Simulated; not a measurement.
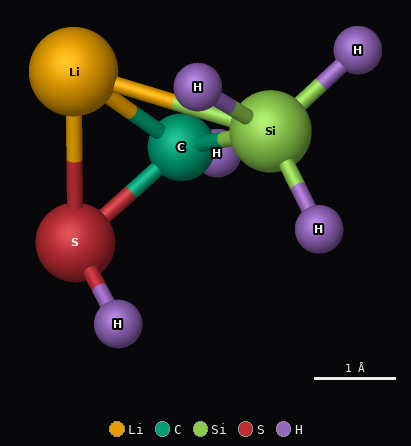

Fig. 1: The structure (ball-and-stick view, seen at a tilt). Sticks mark near contacts.

## Single-point calculation, with input and output: CH$_{5}$LiSSi

- system: CH$_{5}$LiSSi
- method: RKS B3LYP-D4/def2-TZVPP

The geometry comes from this level: PBE0-D4/def2-TZVP.

## The input
```yaml
crystal:
  periodic: [false, false, false]
  atoms:
    - {symbol: Li, position_ang: [-0.850144, 1.580484, 0.776561]}
    - {symbol: C, position_ang: [-0.954618, -0.313738, 0.173291]}
    - {symbol: Si, position_ang: [0.352360, 0.166914, -0.983774]}
    - {symbol: S, position_ang: [-0.422466, -0.384345, 1.869566]}
    - {symbol: H, position_ang: [-1.607602, -1.137811, -0.098134]}
    - {symbol: H, position_ang: [0.743660, 1.588588, -0.562445]}
    - {symbol: H, position_ang: [-0.103566, 0.248985, -2.398418]}
    - {symbol: H, position_ang: [1.672979, -0.541057, -0.951220]}
    - {symbol: H, position_ang: [0.847337, -0.867984, 1.856516]}
basis:
  gaussian: {orbitals: def2-TZVPP}
hamiltonian: {xc: {name: B3LYP}, dispersion: d4}
```

Hardware: 2 threads of Intel Xeon, 11 GiB of memory available, shared host.

Launched with:
```bash
dft run in.yaml --threads 2 --pin off --events-out ev --progress --plain --max-ram 4352MiB
```

## Output
```
Functional definition: B3LYP
  name "B3LYP"
  cite "Stephens, Devlin, Chabalowski & Frisch, J. Phys. Chem. 98, 11623 (1994) doi:10.1021/j100096a001"
  cite "Becke, Phys. Rev. A 38, 3098 (1988) doi:10.1103/PhysRevA.38.3098"
  cite "Lee, Yang & Parr, Phys. Rev. B 37, 785 (1988) doi:10.1103/PhysRevB.37.785"
  cite "Vosko, Wilk & Nusair, Can. J. Phys. 58, 1200 (1980) doi:10.1139/p80-159"
  parameter a0 = 0.2
  parameter ax = 0.72
  parameter ac = 0.81
  exchange = (1 - a0 - ax)*slater_x + ax*b88_x + a0*exact_x
  correlation = (1 - ac)*vwn_rpa_c + ac*lyp_c
1207 factors; their error is unknown
mean field evaluation 1: about -20028.8068 eV, gradient 6.3e1 eV
mean field evaluation 2: about -19985.9940 eV, gradient 1.1e2 eV
mean field evaluation 4: about -20038.2392 eV, gradient 8.0e0 eV
mean field evaluation 8: about -20038.3954 eV, gradient 1.7e-1 eV
mean field evaluation 16: about -20038.4104 eV, gradient 6.0e-5 eV
mean field -20038.41039840 eV, -736.3979996187 hartree, gradient 6.0e-5 eV, S^2 0.000000; 0 other end points of the search recorded, 0 dependent functions left out
reference -20038.41067914 eV, -736.3980099358 hartree; 22, 22 occupied and 182, 182 virtual orbitals, 1207 factors
Total energy: -20038.75157851 eV, -736.4105377565 hartree
```

## Key numbers

```csv
quantity,value
outcome,converged
total energy,−20038.7516 eV
mean-field energy,−20038.4107 eV
dispersion energy,−0.3409 eV
SCF solution under orbital rotations,stable
wall time,2.6 s (CPU time 4.8 s)
peak memory,0.37 GiB
```
